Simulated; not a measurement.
# Single-point calculation of EuNbO3 (part 1 of 2)

EuNbO3 (20 atoms in the cell), computed with DFT PBE+U, scalar-relativistic, plane waves, PAW, Ueff = 3 eV on Eu f, spin-polarised.

The structure derives from an entry of the Crystallography Open Database. It belongs to a series of runs on one base structure; here: all 4 sites taken by Eu. Figures and captions count atoms from 1; the log counts them from 0 in places.

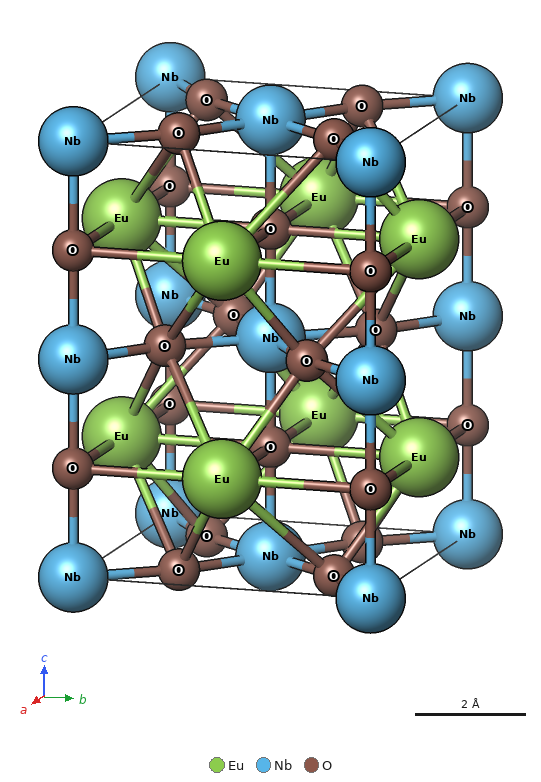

*The structure (ball-and-stick view of the cell of the calculation, seen slightly off an axis). An atom can appear more than once, as a periodic image.*

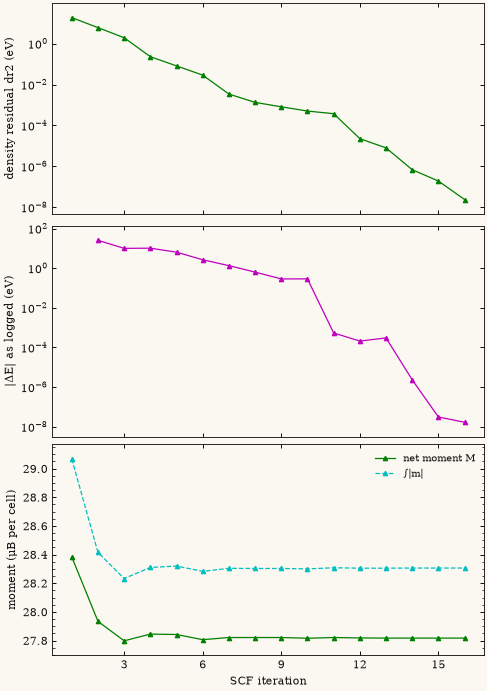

*Convergence of the self-consistent field: density residual dr2, size of the energy change and magnetic moment against the SCF iteration.*

The residual falls at every step. The net moment goes from 28.4 to 27.8 μB per cell.

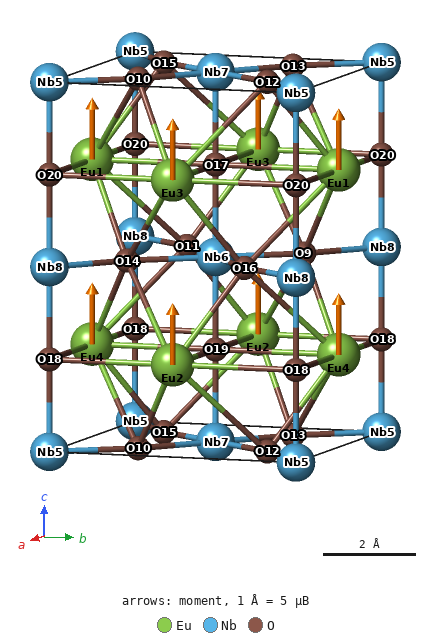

*Magnetic moments of the sites as orange arrows (ball-and-stick view of the cell of the calculation, seen slightly off an axis; atoms are numbered from 1 in the order of the input); small moments hardly show. The run is collinear, so the axis drawn is arbitrary.*

Site moments: all 4 Eu atoms (6.79 μB). They are counted near the atoms and needn't add up to the moment of the cell.

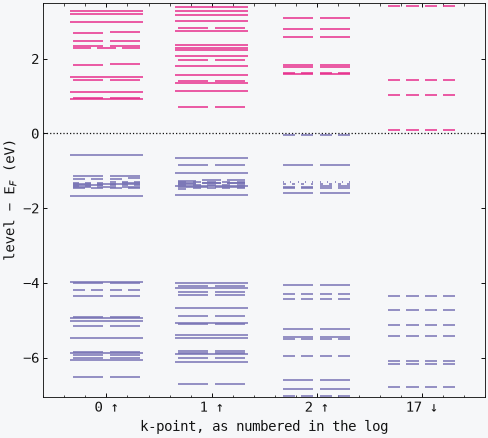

*Kohn–Sham levels near the Fermi level (dotted) at the few k-points that the log prints; levels within 0.02 eV of each other stand side by side.*

The system is metallic on the full mesh.

The input and output of the run follow.

**Input file**
```yaml
crystal:
  lattice:
    - [-5.7101870133, 0.0, 0.0]
    - [0.0, -5.7101870133, 0.0]
    - [0.0, 0.0, 8.1517429721]
  atoms:
    - { symbol: Eu, position: [0.5, 0.0, 0.75], spin: 7.47 }
    - { symbol: Eu, position: [1.0, 0.5, 0.25], spin: 7.47 }
    - { symbol: Eu, position: [0.0, 0.5, 0.75], spin: 7.47 }
    - { symbol: Eu, position: [0.5, 1.0, 0.25], spin: 7.47 }
    - { symbol: Nb, position: [0.0, 0.0, 0.0] }
    - { symbol: Nb, position: [0.5, 0.5, 0.5] }
    - { symbol: Nb, position: [0.5, 0.5, 0.0] }
    - { symbol: Nb, position: [1.0, 1.0, 0.5] }
    - { symbol: O, position: [0.2847669739, 0.7847669739, 0.5] }
    - { symbol: O, position: [0.7847669739, 0.2847669739, 1.0] }
    - { symbol: O, position: [0.2152330261, 0.2847669739, 0.5] }
    - { symbol: O, position: [0.7152330261, 0.7847669739, 0.0] }
    - { symbol: O, position: [0.2152330261, 0.7152330261, 0.0] }
    - { symbol: O, position: [0.7152330261, 0.2152330261, 0.5] }
    - { symbol: O, position: [0.2847669739, 0.2152330261, 0.0] }
    - { symbol: O, position: [0.7847669739, 0.7152330261, 0.5] }
    - { symbol: O, position: [0.5, 0.5, 0.75] }
    - { symbol: O, position: [1.0, 1.0, 0.25] }
    - { symbol: O, position: [0.5, 0.5, 0.25] }
    - { symbol: O, position: [1.0, 1.0, 0.75] }
basis:
  ecutwfc: 420
kpoints:
  mp_grid: { grid: [4, 4, 4] }
hamiltonian:
  xc: pbe
  hubbard: { sites: [{ species: Eu, l: f, u_eff: 3.0 }] }
scf:
  occupations: { method: gaussian, width: 0.05 }
  lower_state_search: "off"
output:
  forces: true
  stress: true
  eigenvalues: true
  populations: true
  hubbard: { sites: [{ species: Eu, l: f }] }
magnetization:
  spin_polarized: true
```

Command:
```bash
dft run input.yaml --threads 8 --pin off --max-ram 14336MiB --backend cpu --events-out ev --progress --plain --runs-dir out
```

**What the program printed**
```
Eu: projections on atomic orbitals take those of the free atom [Kr 4d10] 4f7 5s2 5p6 5d0 6s2, of charge +0.00 (hamiltonian.pseudopotentials.projection_atoms); the dataset's partial waves leave at most 1.0e-3 of an orbital's norm unspanned inside its sphere
Nb: projections on atomic orbitals take those of the free atom [Ar 3d10] 4s2 4p6 4d4 5s1, of charge +0.00 (hamiltonian.pseudopotentials.projection_atoms); the dataset's partial waves leave at most 4.9e-6 of an orbital's norm unspanned inside its sphere
O: projections on atomic orbitals take those of the free atom [He] 2s2 2p4, of charge +0.00 (hamiltonian.pseudopotentials.projection_atoms); the dataset's partial waves leave at most 1.9e-8 of an orbital's norm unspanned inside its sphere
Engine: dft, aarch64-unknown-linux-gnu
Pseudopotentials: kind: paw
Pseudopotential: Eu, paw, valence charge 17, recommended cutoff 420 eV (normal), Eu.paw
Pseudopotential: Nb, paw, valence charge 13, recommended cutoff 420 eV (normal), Nb.paw
Pseudopotential: O, paw, valence charge 6, recommended cutoff 420 eV (normal), O.paw
Functional definition: PBE
  parameter kappa = 0.804
  parameter beta = 0.06672455060314922
  exchange = pbe_x(kappa = kappa, mu = beta*pi^2/3)
  correlation = pbe_c(beta = beta)
Crystal: 20 atoms, lattice volume = 265.798 Å³
Basis set: ecut = 420 eV, 5247 PW (Γ), exchange–correlation on 80×80×120 points (8 copies of the dense FFT grid, shifted against one another)
Bands: 134, of which v1, the nominal top of the filled ones, is band 96 counted from 1 (95 counted from 0)
Symmetry: 32 space group operations
Space group: I4/mcm (ITA 140), of the structure as read, at distance tolerance 6.4e-5 Å
Magnetic group: BNS 140.541 (UNI 1201), of the structure as read, at distance tolerance 6.4e-5 Å
k-points: 18 of 64
Non-local potential: Eu, projectors of the file, l = 0: 3, l = 1: 2, l = 2: 2, l = 3: 3
Non-local potential: Nb, projectors of the file, l = 0: 3, l = 1: 2, l = 2: 2, l = 3: 1
Non-local potential: O, projectors of the file, l = 0: 2, l = 1: 2, l = 2: 1
PAW form: soft (Blöchl's): semilocal exchange-correlation on the pseudo side does not see the compensation charge
PAW one-centre angular grid: Eu, 590 points (default); XC on 64 Gauss nodes
PAW one-centre angular grid: Nb, 590 points (default); XC on 64 Gauss nodes
PAW one-centre angular grid: O, 110 points (default); XC on 64 Gauss nodes
Initial density: superposition of atomic densities (chi_scale 0.1, normalization cell, long waves kept (reshape's long-wave potential 0.01 eV rms))
Starting moments: Σ|m| = 29.88 μB on 4 of 20 sites
Initial wavefunctions: pseudopotential atomic-orbital guess
Functional: x = pbe(κ = 0.804, μ = 0.2195149727645171), c = pbe(β = 0.06672455060314922)
SCF iter   1: F=—  HF=-60103.237759 eV  |F-HF|=—  |Δ(HF+E_count)|=         —  Δρ=2.34e-1 (↑2.34e-1 ↓1.87e-1)  dr2=1.87e1  dr2_m=1.05e2  M=28.384 μB ∫|m|=29.068 μB  β_m=1.00  ethr=3.10e-3  ⟨swp⟩=5.7  Hψ=16327  notcnv=0  defer=79
preconditioner: auto → Kerker (q_TF=auto, 2.584 Å⁻¹)  [metal: Δε(μ)=0.017 eV  Ē_g=12.860 eV  σ=0.050 eV  W_gap=0.19  n_scr=90 (ndim 8)  ℏωp=28.1 eV  f_vac=0.000  D(μ)=8.49/eV (n_scr^D=58)]
spin=Collinear: Kerker preconditioning applied to the charge; magnetization (m = ρ↑ − ρ↓) channel mixes plain (no charge-response kernel on spin).
SCF iter   2: F=—  HF=-60077.871047 eV  |F-HF|=—  |Δ(HF+E_count)|=    2.54e1  Δρ=4.20e-2 (↑4.20e-2 ↓2.67e-2)  dr2=6.05e0  dr2_m=1.61e0  M=27.934 μB ∫|m|=28.415 μB  β_m=1.00  ethr=3.10e-3  ⟨swp⟩=3.0  Hψ=11734  notcnv=0  defer=648
SCF iter   3: F=—  HF=-60087.846647 eV  |F-HF|=—  |Δ(HF+E_count)|=    9.98e0  Δρ=1.51e-2 (↑1.51e-2 ↓1.37e-2)  dr2=1.94e0  dr2_m=3.52e-2  M=27.798 μB ∫|m|=28.233 μB  β_m=1.00  ethr=3.10e-3  ⟨swp⟩=3.4  Hψ=9234  notcnv=0  defer=651
SCF iter   4: F=—  HF=-60098.082640 eV  |F-HF|=—  |Δ(HF+E_count)|=    1.02e1  Δρ=6.09e-3 (↑4.46e-3 ↓6.09e-3)  dr2=2.30e-1  dr2_m=1.17e-2  M=27.845 μB ∫|m|=28.310 μB  β_m=1.00  ethr=1.01e-3  ⟨swp⟩=3.4  Hψ=9666  notcnv=0  defer=642
SCF iter   5: F=—  HF=-60104.492588 eV  |F-HF|=—  |Δ(HF+E_count)|=    6.41e0  Δρ=4.27e-3 (↑2.89e-3 ↓4.27e-3)  dr2=8.14e-2  dr2_m=5.82e-3  M=27.842 μB ∫|m|=28.320 μB  β_m=1.00  ethr=1.20e-4  ⟨swp⟩=2.9  Hψ=8796  notcnv=0  defer=649
SCF iter   6: F=—  HF=-60107.147892 eV  |F-HF|=—  |Δ(HF+E_count)|=    2.66e0  Δρ=4.57e-3 (↑4.57e-3 ↓1.59e-3)  dr2=2.88e-2  dr2_m=1.93e-2  M=27.806 μB ∫|m|=28.283 μB  β_m=0.30  ethr=4.24e-5  ⟨swp⟩=3.5  Hψ=9169  notcnv=0  defer=643
SCF iter   7: F=—  HF=-60108.485754 eV  |F-HF|=—  |Δ(HF+E_count)|=    1.34e0  Δρ=2.12e-3 (↑2.12e-3 ↓1.93e-3)  dr2=3.43e-3  dr2_m=8.70e-3  M=27.821 μB ∫|m|=28.304 μB  β_m=0.30  ethr=1.50e-5  ⟨swp⟩=2.4  Hψ=8900  notcnv=0  defer=642
SCF iter   8: F=—  HF=-60109.119810 eV  |F-HF|=—  |Δ(HF+E_count)|=   6.34e-1  Δρ=1.78e-3 (↑1.78e-3 ↓1.77e-3)  dr2=1.34e-3  dr2_m=7.29e-3  M=27.821 μB ∫|m|=28.303 μB  β_m=0.30  ethr=1.79e-6  ⟨swp⟩=2.6  Hψ=8220  notcnv=0  defer=642
Mixer restart at iter 8: flushing history
spin-set hold released at iteration 8 (site moments contracting): the magnetisation degrees of freedom join the quasi-Newton model from the next iteration; the mixer history was flushed
SCF iter   9: F=—  HF=-60109.406773 eV  |F-HF|=—  |Δ(HF+E_count)|=   2.87e-1  Δρ=1.62e-3 (↑1.53e-3 ↓1.62e-3)  dr2=8.16e-4  dr2_m=5.82e-3  M=27.821 μB ∫|m|=28.303 μB  β_m=0.64  ethr=6.99e-7  ⟨swp⟩=2.1  Hψ=8085  notcnv=0  defer=644
SCF iter  10: F=—  HF=-60109.694452 eV  |F-HF|=—  |Δ(HF+E_count)|=   2.88e-1  Δρ=8.67e-4 (↑8.67e-4 ↓4.75e-4)  dr2=5.05e-4  dr2_m=1.07e-3  M=27.816 μB ∫|m|=28.300 μB  β_m=0.81  ethr=4.25e-7  ⟨swp⟩=3.1  Hψ=10967  notcnv=0  defer=644
SCF iter  11: F=—  HF=-60109.694989 eV  |F-HF|=—  |Δ(HF+E_count)|=   5.38e-4  Δρ=3.08e-4 (↑3.08e-4 ↓1.57e-4)  dr2=3.76e-4  dr2_m=3.08e-5  M=27.821 μB ∫|m|=28.308 μB  β_m=0.69  ethr=2.63e-7  ⟨swp⟩=2.2  Hψ=8088  notcnv=0  defer=646
SCF iter  12: F=—  HF=-60109.694779 eV  |F-HF|=—  |Δ(HF+E_count)|=   2.10e-4  Δρ=6.70e-5 (↑6.70e-5 ↓5.99e-5)  dr2=2.27e-5  dr2_m=7.29e-6  M=27.818 μB ∫|m|=28.305 μB  β_m=0.76  ethr=1.96e-7  ⟨swp⟩=2.1  Hψ=7124  notcnv=0  defer=646
SCF iter  13: F=—  HF=-60109.694477 eV  |F-HF|=—  |Δ(HF+E_count)|=   3.02e-4  Δρ=2.33e-5 (↑1.96e-5 ↓2.33e-5)  dr2=7.99e-6  dr2_m=2.90e-7  M=27.817 μB ∫|m|=28.305 μB  β_m=0.88  ethr=1.18e-8  ⟨swp⟩=1.9  Hψ=5731  notcnv=0  defer=646
SCF iter  14: F=—  HF=-60109.694479 eV  |F-HF|=—  |Δ(HF+E_count)|=   2.33e-6  Δρ=8.61e-6 (↑8.61e-6 ↓7.07e-6)  dr2=6.85e-7  dr2_m=3.64e-8  M=27.817 μB ∫|m|=28.306 μB  β_m=0.88  ethr=4.16e-9  ⟨swp⟩=2.0  Hψ=6757  notcnv=0  defer=646
SCF iter  15: F=—  HF=-60109.694479 eV  |F-HF|=—  |Δ(HF+E_count)|=   3.11e-8  Δρ=4.16e-6 (↑4.16e-6 ↓4.03e-6)  dr2=1.92e-7  dr2_m=1.09e-9  M=27.817 μB ∫|m|=28.306 μB  β_m=0.88  ethr=3.57e-10  ⟨swp⟩=2.0  Hψ=7038  notcnv=0  defer=646
SCF iter  16: F=-60109.694479 eV  HF=-60109.694479 eV  |F-HF|=8.31e-9  |Δ(HF+E_count)|=   1.68e-8  Δρ=1.59e-6 (↑1.34e-6 ↓1.59e-6)  dr2=2.39e-8  dr2_m=1.49e-9  M=27.817 μB ∫|m|=28.306 μB  ethr=5.21e-11  ⟨swp⟩=14.0  Hψ=23435  notcnv=0
SCF 1 converged in 16 iterations: F = -60109.694479 eV  dr2 = 2.39e-8
  greatest PAW one-centre occupation: 1.000 electrons in one spin orbital (limit 2), on the Eu atom at site 3 (counted from 0), in its partial waves of l = 0
SCF converged after 16 iterations
Magnetization: 27.8168 μB (109.9084 up, 82.0916 down)
Absolute magnetization: 28.3069 μB (∫|ρ↑−ρ↓|, with the PAW one-centre terms)
Spin contamination: 0.2205 ħ² per cell (⟨S²⟩ above its minimum at these occupations)
Per-site moments (μB) at R_I (Å): [(6.792903188280282, 1.1048661764491263), (6.792903188280282, 1.1048661764491263), (6.792903188280282, 1.1048661764491263), (6.792903188280282, 1.1048661764491263), (-0.010904904250397956, 0.8406484939978125), (-0.010904904250397956, 0.8406484939978125), (-0.010904904250397767, 0.8406484939978125), (-0.010904904250397767, 0.8406484939978125), (-0.01392603434288867, 0.8407924419571217), (-0.013926034342888577, 0.8407924419571217), (-0.013926034342888834, 0.8407924419571219), (-0.013926034342888811, 0.8407924419571217), (-0.01392603434288873, 0.8407924419571217), (-0.013926034342888695, 0.8407924419571217), (-0.013926034342888754, 0.8407924419571219), (-0.013926034342888844, 0.8407924419571217), (-0.015194730971720381, 0.8406484939978125), (-0.015194730971720381, 0.8406484939978125), (-0.015194730971720352, 0.8406484939978125), (-0.015194730971720352, 0.8406484939978125)]
Free energy (F): -60109.694479 eV
Harris-Foulkes:  -60109.694479 eV  (|F-HF|=8.31e-9)
Internal energy: -60109.687237 eV  (E = F + TS)
E sigma→0 (E₀):  -60109.690858 eV
Entropy (-TS):   -0.007242 eV (-0.362 meV/atom)
Fermi energy:    14.829321 eV
--- Per-component energies (eV) ---
  E_band       = -128.177358
  E_kinetic    = 5083.745797
  E_local      = -13238.434326  (includes V_loc(G=0)·N_el)
  E_nonlocal   = 2970.346144
  E_hartree    = 4830.184416
  E_xc         = -2299.724164
  E_vxc        = -2797.714624  (∫ρ·V_xc dr)
  E_hubbard    = 0.397886  (on-site DFT+U / exact-exchange correction)
  E_vhub       = -41.089771  (the Hubbard potential's part of the band-sum identity)
  E_paw        = -39755.584851  (= ΣΔE_a)
  E_vpaw       = -1765.433474  (= ΣTr[D̂ρ^β])
  E_aug_tail   = 0.029571  (compensation charges beyond the density's cutoff)
  E_ewald      = -17700.647708
  E_smearing   = -0.007242  (= −TS)
  E_closure    = 0.000000  (closes the sum)
  Σ components = -60109.694479   (vs F -60109.694479, Δ=0.00e0)
--- Forces (eV/Å), atoms counted from 1 ---
  atom   1  Eu    -0.00000000     0.00000000     0.00000000
  atom   2  Eu    -0.00000000     0.00000000     0.00000000
  atom   3  Eu     0.00000000     0.00000000    -0.00000000
  atom   4  Eu     0.00000000     0.00000000     0.00000000
  atom   5  Nb    -0.00000000    -0.00000000     0.00000000
  atom   6  Nb     0.00000000    -0.00000000     0.00000000
  atom   7  Nb     0.00000000     0.00000000     0.00000000
  atom   8  Nb    -0.00000000     0.00000000     0.00000000
  atom   9  O     -0.00038082    -0.00038082     0.00000000
  atom  10  O     -0.00038082    -0.00038082     0.00000000
  atom  11  O      0.00038082    -0.00038082     0.00000000
  atom  12  O      0.00038082    -0.00038082     0.00000000
  atom  13  O      0.00038082     0.00038082     0.00000000
  atom  14  O      0.00038082     0.00038082     0.00000000
  atom  15  O     -0.00038082     0.00038082     0.00000000
  atom  16  O     -0.00038082     0.00038082     0.00000000
  atom  17  O      0.00000000    -0.00000000     0.00000000
  atom  18  O      0.00000000    -0.00000000     0.00000000
  atom  19  O      0.00000000    -0.00000000     0.00000000
  atom  20  O      0.00000000    -0.00000000     0.00000000
  max |Σ_I F_I| component: 4.77e-18 eV/Å
```

Timing: the PBE+U single point behind this (20 atoms in its input) needed 26 s (wall time) on 8 threads of Arm Neoverse V1, with a peak memory of 2.4 GiB. The host was shared with other jobs. The program was a development build.
